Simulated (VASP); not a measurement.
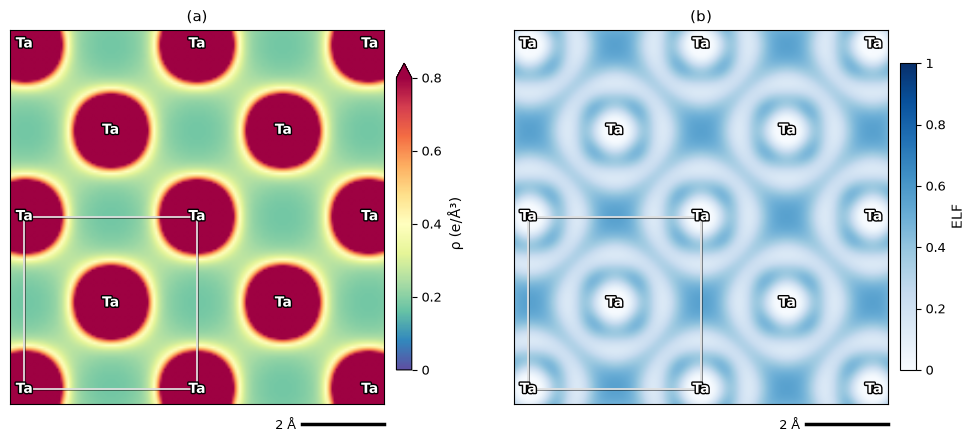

Figure 1: Ta. (a) valence charge density (pseudo); (b) ELF on the (100) plane of the conventional cell.

Space group Fm-3m.

Level of theory: VASP 6.6.1, Kohn-Sham DFT of a periodic cell, PBE, VASP PAW PBE potentials, recommended.

Core electrons are frozen (PAW), and the valence fields are smoothed inside the atomic spheres.

Question: Read the bonding off the picture.

Answer: The section cuts through Ta sites.
Ta–Ta (2.99 Å): ρ at the midpoint is about 0.26 e/Å³; the ELF is about 0.30 at the midpoint.
Between the atoms the lowest density in this plane is 0.18 e/Å³.

The PBE single point behind this took 37 s of wall time on one MPI rank of AMD EPYC 7R13 (Zen 3). Launch command: `mpirun -np 1 vasp_std > vasp.out`. The host was shared, so the time is rough.
